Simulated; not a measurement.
# Formation energy of Te_F in CaF₂

Te on an F site (Te_F) in CaF₂ (Fm3̄m), in a supercell of 81 atoms. The energies are PBEsol results of an electronic-structure code. Formation energies are given with chemical potentials of the pure elements. For F that is the F-rich limit. Other conditions shift all charge states alike, by an amount that depends on the compounds of Te too. The solid line is the lowest formation energy, dotted lines continue each charge state, and the slope is the charge.

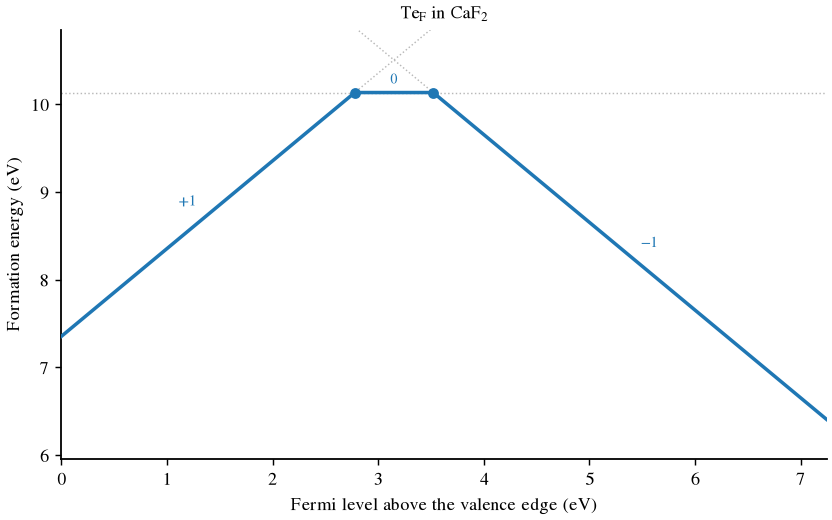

As the Fermi level rises through the gap, the lowest state goes +1 → 0 → −1. The transition levels are ε(+1/0) = 2.78 eV and ε(0/−1) = 3.52 eV above the valence edge.

Charge states from +1 to −1 were run. The corrections for finite cell size reach 0.58 eV. PBEsol gives a gap of 7.25 eV, probably less than the measured one, and it can misplace deep levels by an eV or more. Te is taken from the pure element. If one of its compounds is more stable under these conditions, the defect costs more, by the same amount in every charge state.

Unless a measurement is named, the values are calculated.

Wall times in the study that this comes from, which may hold more runs than are used here, all on 4 threads of Arm Neoverse V1, shared host:

| run | level | formula | atoms | charge | k-mesh | cutoff | runs | wall time |
| --- | --- | --- | --- | --- | --- | --- | --- | --- |
| relaxation of atoms | PBEsol | Ca27TeF53 | 81 | -1 | 1×1×1 | 420 eV | 1 | 6.1 min |
| relaxation of atoms | PBEsol, spin-polarised | Ca27TeF53 | 81 | 0 | 1×1×1 | 420 eV | 1 | 14 min |
| relaxation of atoms | PBEsol, spin-polarised | Ca27TeF53 | 81 | +1 | 1×1×1 | 420 eV | 1 | 7.5 min |
| relaxation of atoms | PBEsol | CaF2 | 3 in the unit cell | 0 | 1×1×1 | 420 eV | 1 | 29 s |
| SCF and bands | PBEsol | CaF2 | 3 | 0 | 9×9×9 | 420 eV | 2 | 1 to 1.1 s each |
| SCF, from a saved state | PBEsol | Ca27TeF53 | 81 | -1 | 2×2×2 | 420 eV | 1 | 2.9 min |
| SCF, from a saved state | PBEsol, spin-polarised | Ca27TeF53 | 81 | 0 | 2×2×2 | 420 eV | 2 | 9.2 to 17 min each |
| SCF and fields at the nuclei, from a saved state | PBEsol, spin-polarised | Ca27TeF53 | 81 | 0 | 2×2×2 | 420 eV | 1 | 5.5 min |
| SCF and fields at the nuclei, from a saved state | PBEsol, spin-polarised | Ca27TeF53 | 81 | +1 | 2×2×2 | 420 eV | 1 | 6.2 min |
| SCF | PBEsol | CaF2 | 81 | 0 | 2×2×2 | 420 eV | 1 | 45 s |
| place-levels (post-processing) | PBEsol | Ca27TeF53 | 81 | 0 | – | – | 1 | 0.54 s |

Each time is that of one step. Some steps read the files of earlier runs, which need not all be listed here.
